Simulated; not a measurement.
# HfTiSe: what a guessed cell relaxes into

Aim: relax a trial structure of HfTiSe and see where it ends.

Method: DFT PBE, scalar-relativistic, plane waves, PAW.

## 1. Starting point

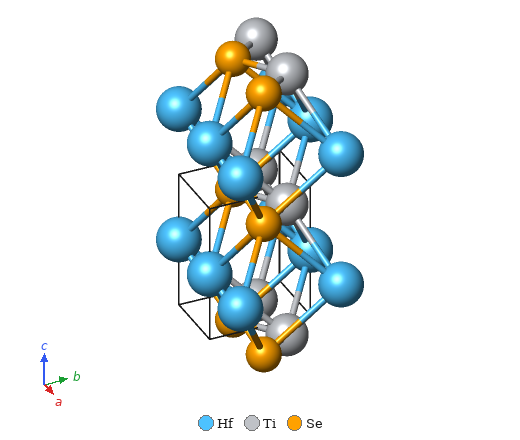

The starting structure, seen slightly off an axis (hafnium blue, titanium light grey, selenium orange). 2×1×2 cells are drawn. Atoms on the faces are drawn again on the opposite ones.

Structure file:

```cif
data_structure
_symmetry_space_group_name_H-M 'P-6m2'
_symmetry_Int_Tables_number 187
_cell_length_a 4.0520
_cell_length_b 4.0520
_cell_length_c 3.9797
_cell_angle_alpha 90.000
_cell_angle_beta 90.000
_cell_angle_gamma 120.000
_cell_volume 56.59
loop_
_atom_site_label
_atom_site_type_symbol
_atom_site_symmetry_multiplicity
_atom_site_Wyckoff_symbol
_atom_site_fract_x
_atom_site_fract_y
_atom_site_fract_z
_atom_site_occupancy
Hf1 Hf 1 b 0.00000 0.00000 0.50000 1
Ti1 Ti 1 c 0.33333 0.66667 0.00000 1
Se1 Se 1 e 0.66667 0.33333 0.00000 1
```

Recipe of the guess: species swapped into a database cell of GdNiAs (P-6m2, No. 187), with Hf on the Gd sites, Ti on the Ni sites and Se on the As sites. The dimensions are guesses.

## 2. The guess as it stands, on a coarse mesh

File input.yaml:

```yaml
crystal:
  lattice:
    - [4.05201145, 0.0, 0.0]
    - [-2.02600573, 3.50914485, 0.0]
    - [0.0, 0.0, 3.97970465]
  atoms:
    - { symbol: Hf, position: [0.0, 0.0, 0.5] }
    - { symbol: Ti, position: [0.33333333, 0.66666667, 0.0], spin: 1.0 }
    - { symbol: Se, position: [0.66666667, 0.33333333, 0.0] }
basis:
  ecutwfc: 420
kpoints:
  mp_grid: { grid: [6, 6, 4] }
hamiltonian:
  xc: pbe
scf:
  occupations: { method: gaussian, width: 0.1 }
  lower_state_search: "off"
output:
  forces: true
  stress: true
  eigenvalues: true
  populations: true
magnetization:
  spin_polarized: true
```

The run is started by

```bash
$ dft run input.yaml --threads 1 --pin off --max-ram 2560MiB --backend cpu --events-out ev --progress --plain --runs-dir out
```

The program printed (excerpt; [...] marks lines left out):

```text
Warning: RAYON_NUM_THREADS=1 ignored (pool sized by the plan → 1); use --threads N
[...]
Pseudopotentials: kind: paw
Pseudopotential: Hf, paw, valence charge 26, recommended cutoff 420 eV (normal), Hf.paw
Pseudopotential: Ti, paw, valence charge 12, recommended cutoff 420 eV (normal), Ti.paw
Pseudopotential: Se, paw, valence charge 16, recommended cutoff 420 eV (normal), Se.paw
Functional definition: PBE
[...]
Crystal: 3 atoms, lattice volume = 56.588 Å³
Basis set: ecut = 420 eV, 1117 PW (Γ), exchange–correlation on 60×60×54 points (8 copies of the dense FFT grid, shifted against one another)
Bands: 33, of which v1, the nominal top of the filled ones, is band 27 counted from 1 (26 counted from 0)
Symmetry: 12 space group operations
Space group: P-6m2 (ITA 187), of the structure as read, at distance tolerance 3.8e-5 Å
[...]
WARN: the starting moments were not kept: the SCF closed with an absolute magnetisation of 9.9e-6 μB, where they sum to 1 μB in size (1 site). That is at most 0.1 of that sum. Measured as dr2_m measures the in/out step, that magnetisation stands 1.3e-11 eV from none, at or under the [...]
Free energy (F): -23690.192204 eV
[...]
E sigma→0 (E₀):  -23690.188401 eV
Entropy (-TS):   -0.007605 eV (-2.535 meV/atom)
Fermi energy:    16.852551 eV
[...]
--- Forces (eV/Å), atoms counted from 1 ---
  atom   1  Hf    -0.00000000    -0.00000000     0.00000000
  atom   2  Ti     0.00000000     0.00000000     0.00000000
  atom   3  Se     0.00000000     0.00000000     0.00000000
[...]
--- Stress (GPa, compression-positive) ---
       16.173741      -0.000000       0.000000
       -0.000000      16.173741       0.000000
        0.000000       0.000000      -5.876620
  P = ⅓ Tr σ = 8.8236 GPa (88.236 kbar)
--- Band table (eV; the first three rows and the last of 42) ---
[...]
--- Löwdin populations: 3 sites ---
  site symbol       q [e]    m [muB]
     0     Hf     25.8454     0.0000
     1     Ti     11.8665    -0.0000
     2     Se     15.9683    -0.0000
  spilling = 0.005920 (of n_electrons = 54.000000)
```

It took 31 s on 1 thread of Intel Xeon at 2.50GHz (Skylake/Cascade Lake), shared host; peak memory 0.4 GiB.

Per atom:

```csv
atom,Löwdin electrons
Hf1,25.85
Ti2,11.87
Se3,15.97
```

The Löwdin counts miss 0.32 of the 54 electrons, which the atomic orbitals do not span, so they are no charges.

From the probe: pressure 8.8 GPa, largest force 0.00 eV/Å, gap on this mesh none (metal). A cheap, loose relaxation comes first.

## 3. Rough relaxation on the coarse mesh

input.yaml: that of step 2 with these lines changed.

```diff
@@ -25 +25,6 @@
   spin_polarized: true
+relax:
+  adjacent_minimum: "off"
+  f_tol: 0.04
+  max_steps: 70
+  cell: { stress_tol: 0.4 }
```

The run is started by

```bash
$ dft run input.yaml --threads 1 --pin off --max-ram 2560MiB --backend cpu --events-out ev --progress --plain --runs-dir out
```

The program printed:

```text
Warning: RAYON_NUM_THREADS=1 ignored (pool sized by the plan → 1); use --threads N
Engine: dft, x86_64-unknown-linux-gnu
[... 5 set-up lines as earlier in the session ...]
  parameter kappa = 0.804
  parameter beta = 0.06672455060314922
  exchange = pbe_x(kappa = kappa, mu = beta*pi^2/3)
  correlation = pbe_c(beta = beta)
Crystal: 3 atoms, lattice volume = 56.588 Å³
Basis set: ecut = 420 eV, 1117 PW (Γ), exchange–correlation on 60×60×54 points (8 copies of the dense FFT grid, shifted against one another)
Bands: 33, of which v1, the nominal top of the filled ones, is band 27 counted from 1 (26 counted from 0)
[... 2 set-up lines as earlier in the session ...]
Magnetic group: BNS 187.209 (UNI 1439), of the structure as read, at distance tolerance 3.8e-5 Å
k-points: 21 of 144 (time reversal used)
Non-local potential: Hf, projectors of the file, l = 0: 3, l = 1: 2, l = 2: 2, l = 3: 3
Non-local potential: Ti, projectors of the file, l = 0: 3, l = 1: 2, l = 2: 3, l = 3: 1
Non-local potential: Se, projectors of the file, l = 0: 2, l = 1: 2, l = 2: 3, l = 3: 1
PAW form: soft (Blöchl's): semilocal exchange-correlation on the pseudo side does not see the compensation charge
PAW one-centre angular grid: Hf, 590 points (default); XC on 64 Gauss nodes
PAW one-centre angular grid: Ti, 590 points (default); XC on 64 Gauss nodes
PAW one-centre angular grid: Se, 590 points (default); XC on 64 Gauss nodes
Initial density: superposition of atomic densities (chi_scale 0.1, normalization cell, long waves kept (reshape's long-wave potential 0.00 eV rms))
Starting moments: Σ|m| = 1 μB on 1 of 3 sites
Initial wavefunctions: pseudopotential atomic-orbital guess
Functional: x = pbe(κ = 0.804, μ = 0.2195149727645171), c = pbe(β = 0.06672455060314922)
SCF iter   1: F=—  HF=-23693.594371 eV  |F-HF|=—  |Δ(HF+E_count)|=         —  Δρ=5.56e-2 (↑5.52e-2 ↓5.56e-2)  dr2=1.23e1  dr2_m=2.94e-1  M=0.332 μB ∫|m|=0.543 μB  β_m=0.30  ethr=3.10e-3  ⟨swp⟩=4.2  Hψ=4435  notcnv=0
preconditioner: auto → Kerker (q_TF=auto, 2.707 Å⁻¹)  [metal: Δε(μ)=0.051 eV  Ē_g=11.661 eV  σ=0.100 eV  W_gap=0.28  n_scr=20 (ndim 8)  ℏωp=26.1 eV  f_vac=0.000  D(μ)=1.96/eV (n_scr^D=20)]
spin=Collinear: Kerker preconditioning applied to the charge; magnetization (m = ρ↑ − ρ↓) channel mixes plain (no charge-response kernel on spin).
SCF iter   2: F=—  HF=-23691.827604 eV  |F-HF|=—  |Δ(HF+E_count)|=    1.77e0  Δρ=4.07e-2 (↑3.49e-2 ↓4.07e-2)  dr2=5.12e0  dr2_m=1.81e-1  M=0.289 μB ∫|m|=0.447 μB  β_m=0.30  ethr=3.10e-3  ⟨swp⟩=3.0  Hψ=2976  notcnv=0  defer=37
SCF iter   3: F=—  HF=-23690.420663 eV  |F-HF|=—  |Δ(HF+E_count)|=    1.41e0  Δρ=2.30e-2 (↑2.30e-2 ↓1.83e-2)  dr2=6.64e-1  dr2_m=1.35e-1  M=0.199 μB ∫|m|=0.342 μB  β_m=0.30  ethr=3.10e-3  ⟨swp⟩=3.0  Hψ=2421  notcnv=0  defer=37
SCF iter   4: F=—  HF=-23690.201815 eV  |F-HF|=—  |Δ(HF+E_count)|=   2.19e-1  Δρ=1.67e-2 (↑1.67e-2 ↓1.28e-2)  dr2=1.27e-1  dr2_m=8.44e-2  M=0.157 μB ∫|m|=0.286 μB  β_m=0.30  ethr=1.23e-3  ⟨swp⟩=2.4  Hψ=2370  notcnv=0  defer=42
SCF iter   5: F=—  HF=-23690.217292 eV  |F-HF|=—  |Δ(HF+E_count)|=   1.55e-2  Δρ=1.32e-2 (↑8.51e-3 ↓1.32e-2)  dr2=9.80e-2  dr2_m=5.03e-2  M=0.134 μB ∫|m|=0.245 μB  β_m=0.30  ethr=2.36e-4  ⟨swp⟩=2.5  Hψ=2783  notcnv=0  defer=43
SCF iter   6: F=—  HF=-23690.192071 eV  |F-HF|=—  |Δ(HF+E_count)|=   2.52e-2  Δρ=8.96e-3 (↑7.55e-3 ↓8.96e-3)  dr2=1.81e-2  dr2_m=3.18e-2  M=0.112 μB ∫|m|=0.210 μB  β_m=0.30  ethr=1.81e-4  ⟨swp⟩=1.5  Hψ=1642  notcnv=0  defer=42
SCF iter   7: F=—  HF=-23690.181939 eV  |F-HF|=—  |Δ(HF+E_count)|=   1.01e-2  Δρ=7.45e-3 (↑7.45e-3 ↓5.56e-3)  dr2=1.62e-2  dr2_m=1.99e-2  M=0.099 μB ∫|m|=0.182 μB  β_m=0.30  ethr=3.36e-5  ⟨swp⟩=2.0  Hψ=2682  notcnv=0  defer=42
SCF iter   8: F=—  HF=-23690.186341 eV  |F-HF|=—  |Δ(HF+E_count)|=   4.40e-3  Δρ=5.27e-3 (↑5.27e-3 ↓4.84e-3)  dr2=2.06e-3  dr2_m=1.29e-2  M=0.082 μB ∫|m|=0.155 μB  β_m=0.30  ethr=3.00e-5  ⟨swp⟩=2.0  Hψ=2283  notcnv=0  defer=40
Mixer restart at iter 8: flushing history
spin-set hold released at iteration 8 (site moments contracting): the magnetisation degrees of freedom join the quasi-Newton model from the next iteration; the mixer history was flushed
SCF iter   9: F=—  HF=-23690.187679 eV  |F-HF|=—  |Δ(HF+E_count)|=   1.34e-3  Δρ=4.12e-3 (↑4.06e-3 ↓4.12e-3)  dr2=1.34e-3  dr2_m=8.40e-3  M=0.070 μB ∫|m|=0.133 μB  β_m=0.65  ethr=3.82e-6  ⟨swp⟩=2.5  Hψ=2545  notcnv=0  defer=40
SCF iter  10: F=—  HF=-23690.191765 eV  |F-HF|=—  |Δ(HF+E_count)|=   4.09e-3  Δρ=1.55e-3 (↑1.55e-3 ↓7.43e-4)  dr2=6.20e-4  dr2_m=6.55e-4  M=0.027 μB ∫|m|=0.055 μB  β_m=0.65  ethr=2.48e-6  ⟨swp⟩=2.5  Hψ=2496  notcnv=0  defer=40
SCF iter  11: F=—  HF=-23690.192063 eV  |F-HF|=—  |Δ(HF+E_count)|=   2.99e-4  Δρ=4.56e-4 (↑2.64e-4 ↓4.56e-4)  dr2=1.29e-4  dr2_m=5.54e-5  M=0.012 μB ∫|m|=0.025 μB  β_m=0.73  ethr=1.15e-6  ⟨swp⟩=2.0  Hψ=2418  notcnv=0  defer=40
SCF iter  12: F=—  HF=-23690.192167 eV  |F-HF|=—  |Δ(HF+E_count)|=   1.04e-4  Δρ=2.29e-4 (↑2.29e-4 ↓1.80e-4)  dr2=1.21e-5  dr2_m=1.82e-5  M=0.007 μB ∫|m|=0.014 μB  β_m=0.86  ethr=2.38e-7  ⟨swp⟩=2.0  Hψ=2478  notcnv=0  defer=40
SCF iter  13: F=—  HF=-23690.192208 eV  |F-HF|=—  |Δ(HF+E_count)|=   4.03e-5  Δρ=7.42e-5 (↑4.62e-5 ↓7.42e-5)  dr2=1.06e-5  dr2_m=4.08e-7  M=0.001 μB ∫|m|=0.002 μB  β_m=0.71  ethr=2.24e-8  ⟨swp⟩=2.4  Hψ=2551  notcnv=0  defer=42
SCF iter  14: F=—  HF=-23690.192203 eV  |F-HF|=—  |Δ(HF+E_count)|=   5.03e-6  Δρ=3.44e-5 (↑3.44e-5 ↓1.95e-5)  dr2=1.24e-6  dr2_m=2.13e-7  M=0.001 μB ∫|m|=0.002 μB  β_m=0.77  ethr=1.97e-8  ⟨swp⟩=2.0  Hψ=2481  notcnv=0  defer=42
SCF iter  15: F=—  HF=-23690.192204 eV  |F-HF|=—  |Δ(HF+E_count)|=   9.92e-7  Δρ=1.28e-5 (↑1.28e-5 ↓1.09e-5)  dr2=3.82e-8  dr2_m=6.32e-8  M=0.000 μB ∫|m|=0.001 μB  β_m=0.88  ethr=1.85e-10  ⟨swp⟩=7.8  Hψ=6975  notcnv=0
iter 16 did not close the SCF: its close was put off for a magnetic moment that had not settled (scf_convergence_deferred on its scf_iter line)
SCF iter  16: F=-23690.192204 eV  HF=-23690.192204 eV  |F-HF|=1.17e-8  |Δ(HF+E_count)|=   2.52e-7  Δρ=3.63e-6 (↑3.63e-6 ↓3.54e-6)  dr2=3.54e-9  dr2_m=6.19e-9  M=0.000 μB ∫|m|=0.000 μB  β_m=0.94  ethr=7.08e-11  ⟨swp⟩=4.5  Hψ=5121  notcnv=0
iter 17 did not close the SCF: its close was put off for a magnetic moment that had not settled (scf_convergence_deferred on its scf_iter line)
SCF iter  17: F=-23690.192204 eV  HF=-23690.192204 eV  |F-HF|=1.71e-10  |Δ(HF+E_count)|=   2.50e-8  Δρ=6.42e-7 (↑6.42e-7 ↓6.26e-7)  dr2=5.98e-10  dr2_m=1.42e-10  M=0.000 μB ∫|m|=0.000 μB  β_m=0.97  ethr=6.56e-12  ⟨swp⟩=1.5  Hψ=4225  notcnv=0
SCF iter  18: F=-23690.192204 eV  HF=-23690.192204 eV  |F-HF|=4.00e-11  |Δ(HF+E_count)|=  4.87e-10  Δρ=2.25e-7 (↑1.47e-7 ↓2.25e-7)  dr2=5.47e-11  dr2_m=1.11e-11  M=-0.000 μB ∫|m|=0.000 μB  ethr=1.11e-12  ⟨swp⟩=1.1  Hψ=4044  notcnv=0
WARN: the starting moments were not kept: the SCF closed with an absolute magnetisation of 9.9e-6 μB, where they sum to 1 μB in size (1 site). That is at most 0.1 of that sum. Measured as dr2_m measures the in/out step, that magnetisation stands 1.3e-11 eV from none, at or under the dr2_threshold of 1.0e-7 eV: it is no larger than a step whose dr2_m would equal this threshold. The system may hold no moment; this SCF shows only that its start led to no more than that. To try another start: raise the starting moments (crystal.atoms[].spin, magnetization.per_species, magnetization.initial_magnetization, or on a non-collinear deck that types none of these the spinor_matrix: blocks that start its atoms; where the total moment is fixed, keep their sum and leave initial_magnetization as it is; typed ones take the place of any that the run laid by itself, positive ones on a crystal's lanthanoids without a Hubbard term where scf.initial_density.shell_occupations: [] is typed) or, if the notice of its spin-set hold's release reads "site moments contracting" or "site moments show no strong build", lengthen the hold (scf.mixing.spin_hold: { on: { confirm: 4 } }). Each may lead to a state that holds a moment. A second SCF, from the converged charge density, with the starting moments and any scf.initial_density.shell_occupations laid on it anew, would have followed, and was not run: the deck does not ask for one (magnetization.retry_lost_moments is false, the default). To let it run, set magnetization.retry_lost_moments: true and run the deck again, where that key's refused combinations let it; where memory then withholds it, that run's warning says so.
SCF 1 converged in 18 iterations: F = -23690.192204 eV  dr2 = 5.47e-11
relax step   1: F+E_penalty+E_count = -23690.19220406 eV  Δ(F+E_penalty+E_count) = +0.000e0 eV  max|allowed force component| = 8.943e-17 eV/Å  Δτ_max = 0.0000 Å  P = +8.824 GPa  Ω = 56.588 Å³  (18 SCF iters, dr2 threshold 1.00e-7 eV, accepted)
[... 27 lines left out ...]
relax step   2: F+E_penalty+E_count = -23690.59052557 eV  Δ(F+E_penalty+E_count) = -3.983e-1 eV  max|allowed force component| = 1.480e-16 eV/Å  Δτ_max = 0.0000 Å  P = +1.523 GPa  Ω = 58.347 Å³  energy of the carried Pulay correction = -2.969e-4 eV  (13 SCF iters, dr2 threshold 3.00e-7 eV, accepted)
[... 21 lines left out ...]
relax step   3: F+E_penalty+E_count = -23690.74920056 eV  Δ(F+E_penalty+E_count) = -1.587e-1 eV  max|allowed force component| = 1.357e-16 eV/Å  Δτ_max = 0.0000 Å  P = +1.568 GPa  Ω = 57.268 Å³  energy of the carried Pulay correction = -1.332e-4 eV  (11 SCF iters, dr2 threshold 3.00e-7 eV, accepted)
[... 26 lines left out ...]
relax step   4: F+E_penalty+E_count = -23690.82022332 eV  Δ(F+E_penalty+E_count) = -7.102e-2 eV  max|allowed force component| = 6.476e-17 eV/Å  Δτ_max = 0.0000 Å  P = +1.279 GPa  Ω = 56.593 Å³  energy of the carried Pulay correction = -3.314e-5 eV  (14 SCF iters, dr2 threshold 3.00e-7 eV, accepted)
[... 23 lines left out ...]
relax step   5: F+E_penalty+E_count = -23690.82282438 eV  Δ(F+E_penalty+E_count) = -2.601e-3 eV  max|allowed force component| = 8.018e-17 eV/Å  Δτ_max = 0.0000 Å  P = -0.127 GPa  Ω = 57.296 Å³  energy of the carried Pulay correction = -1.481e-4 eV  (12 SCF iters, dr2 threshold 3.00e-7 eV, accepted)
[... 13 lines left out ...]
relax step   6: F+E_penalty+E_count = -23690.82470269 eV  Δ(F+E_penalty+E_count) = -1.878e-3 eV  max|allowed force component| = 9.869e-17 eV/Å  Δτ_max = 0.0000 Å  P = -0.041 GPa  Ω = 57.296 Å³  stress off target by 1.62e-1 GPa  SCF on the basis re-selected at this cell (its energy is not comparable with the rows above)  (6 SCF iters)
basis re-selected at this cell: Δ(F+E_penalty+E_count) = -1.878e-3 eV, ΔP = +0.086 GPa vs the last step (what re-selecting the basis moved, of the pressure what is left beyond the Pulay correction that the steps carried, after the strain that the cell walked since its last selection, with what the two solves' SCF thresholds leave and, on support functions, any second-order correction that the steps lacked; it is no measure of the basis error at this ecutwfc). The dense FFT grid was sized anew with the basis: this SCF ran on 30×30×24 points, the steps before it on 30×30×27, so part of this shift can come from that change (see relax.cell in the input reference). This SCF's stress stands 1.62e-1 GPa from its target on what of the cell is left free (relax.cell.stress_tol is 4.00e-1 GPa) and its largest allowed force component is 9.87e-17 eV/Å (relax.f_tol is 4.00e-2 eV/Å): within both
SCF converged after 6 iterations
Magnetization: -0.0001 μB (27.0000 up, 27.0000 down)
Absolute magnetization: 0.0001 μB (∫|ρ↑−ρ↓|, with the PAW one-centre terms)
Spin contamination: 0.0000 ħ² per cell (⟨S²⟩ above its minimum at these occupations)
Per-site moments (μB) at R_I (Å): [(-1.3393160234292784e-5, 1.2629653819173094), (-3.508459921142106e-5, 1.0490186727600257), (1.7897464403091515e-6, 1.0490186727600257)]
Free energy (F): -23690.824703 eV
Harris-Foulkes:  -23690.824703 eV  (|F-HF|=1.86e-9)
Internal energy: -23690.807103 eV  (E = F + TS)
E sigma→0 (E₀):  -23690.815903 eV
Entropy (-TS):   -0.017599 eV (-5.866 meV/atom)
Fermi energy:    16.538290 eV
--- Per-component energies (eV) ---
  E_band       = -463.670259
  E_kinetic    = 816.380491
  E_local      = -8219.929044  (includes V_loc(G=0)·N_el)
  E_nonlocal   = -1830.090287
  E_hartree    = 3893.875047
  E_xc         = -502.357308
  E_vxc        = -487.343825  (∫ρ·V_xc dr)
  E_paw        = -9887.448921  (= ΣΔE_a)
  E_vpaw       = 1469.562109  (= ΣTr[D̂ρ^β])
  E_aug_tail   = -0.000449  (compensation charges beyond the density's cutoff)
  E_ewald      = -7961.236634
  E_smearing   = -0.017599  (= −TS)
  E_closure    = 0.000000  (closes the sum)
  Σ components = -23690.824703   (vs F -23690.824703, Δ=0.00e0)
--- Forces (eV/Å), atoms counted from 1 ---
  atom   1  Hf    -0.00000000    -0.00000000     0.00000000
  atom   2  Ti    -0.00000000     0.00000000    -0.00000000
  atom   3  Se     0.00000000     0.00000000    -0.00000000
  max |Σ_I F_I| component: 7.40e-17 eV/Å
--- Stress (GPa, compression-positive) ---
        0.019745       0.000000       0.000000
        0.000000       0.019745      -0.000000
        0.000000      -0.000000      -0.162084
  P = ⅓ Tr σ = -0.0409 GPa (-0.409 kbar)
--- Band table (eV; the first three rows and the last of 42) ---
  k-point 0 ↑: bands = ["-46.1628", "-40.1592", "-32.3353", "-32.3273", "-32.3273", "-32.3255", "-32.3255", "-16.5044", "-16.5044", "-16.4094", "-14.8113", "-14.8113", "-14.6519", "1.5050", "3.8614", "3.8617", "3.8642", "3.8642", "3.8682", "3.8682", "3.8825", "11.2328", "11.2328", "13.7200", "14.2181", "14.8345", "16.7533", "16.7533", "17.2203", "17.2203", "19.2398", "19.4498", "19.4498"]
[... 3 lines left out ...]
--- Relaxed structure (5 steps of the walk, 5 accepted, 1 SCFs on fresh bases) ---
  F+E_penalty+E_count = -23690.82470269 eV   max|allowed force component| = 9.869e-17 eV/Å   (the final SCF, on the basis selected at the relaxed cell)
  cell:  # Å, volume = 57.2957 Å³
    - [4.404736095294144, 3.1380408566933184e-9, 0.0]
    - [-2.202368050364695, 3.814613353921982, 0.0]
    - [0.0, 0.0, 3.4099755527119746]
  atoms:
    - { symbol: Hf, position: [3.278923726524015e-35, 5.09193857887755e-34, 0.5] }
    - { symbol: Ti, position: [0.33333333333333326, 0.6666666666666666, 0.0] }
    - { symbol: Se, position: [0.6666666666666665, 0.3333333333333333, 0.0] }
--- Löwdin populations: 3 sites ---
  site symbol       q [e]    m [muB]
     0     Hf     25.9028    -0.0000
     1     Ti     11.7170    -0.0000
     2     Se     16.0583     0.0000
  spilling = 0.005962 (of n_electrons = 54.000000)
```

Run time: 2.9 min. Hardware: 1 thread of Intel Xeon at 2.50GHz (Skylake/Cascade Lake), shared host; peak memory 0.45 GiB.

The steps of the relaxation:

```
step  energy from step 1 (eV/cell)  largest force component (eV/Å)  pressure (GPa)  volume (Å³)
   1                        0.0000                          0.0000            8.82        56.59
   2                       -0.3983                          0.0000            1.52        58.35
   3                       -0.5570                          0.0000            1.57        57.27
   4                       -0.6280                          0.0000            1.28        56.59
   5                       -0.6306                          0.0000           -0.13        57.30
   6                       -0.6325                          0.0000           -0.04        57.30
```

Step 1 is the start. Step 6 repeats the geometry before it on a plane-wave basis chosen anew for that cell, so its energy need not be comparable with the rows above.

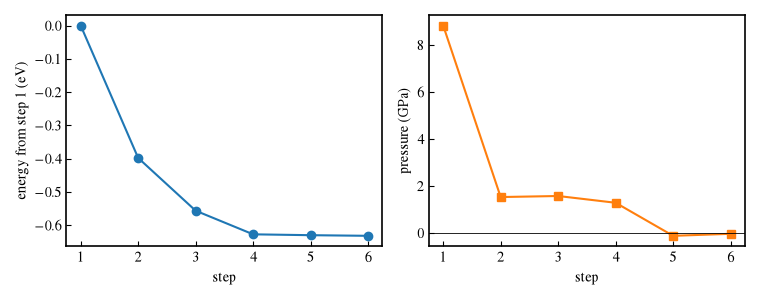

Energy and pressure along the relaxation.

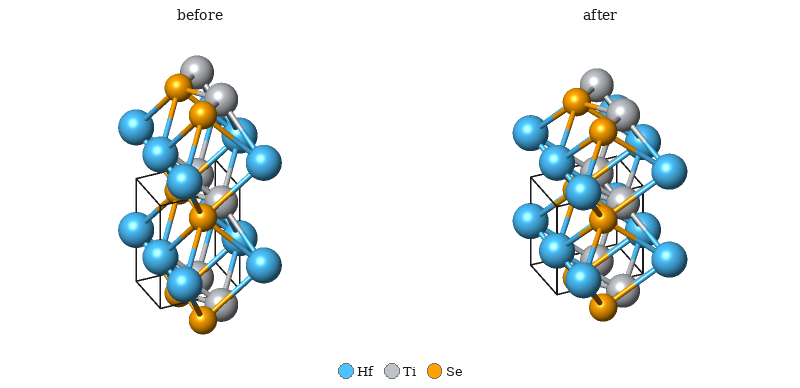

Before and after, at one scale.

|  | before | after | change |
| --- | --- | --- | --- |
| a (Å) | 4.052 | 4.405 | +8.7 % |
| b (Å) | 4.052 | 4.405 | +8.7 % |
| c (Å) | 3.980 | 3.410 | -14.3 % |
| volume (Å³/atom) | 18.86 | 19.10 | +1.3 % |
| shortest distance (Å) | 2.339 | 2.543 | +8.7 % |
| space group (0.01 Å) | P-6m2 | P-6m2 | same |

Forces and stress were held to the start's 12 operations: a distortion of lower symmetry was not tested.

Site by site:

```csv
atom,Löwdin electrons
Hf1,25.90
Ti2,11.72
Se3,16.06
```

The Löwdin counts miss 0.32 of the 54 electrons, which the atomic orbitals do not span, so they are no charges.

(Continued in part 2 of 2.)
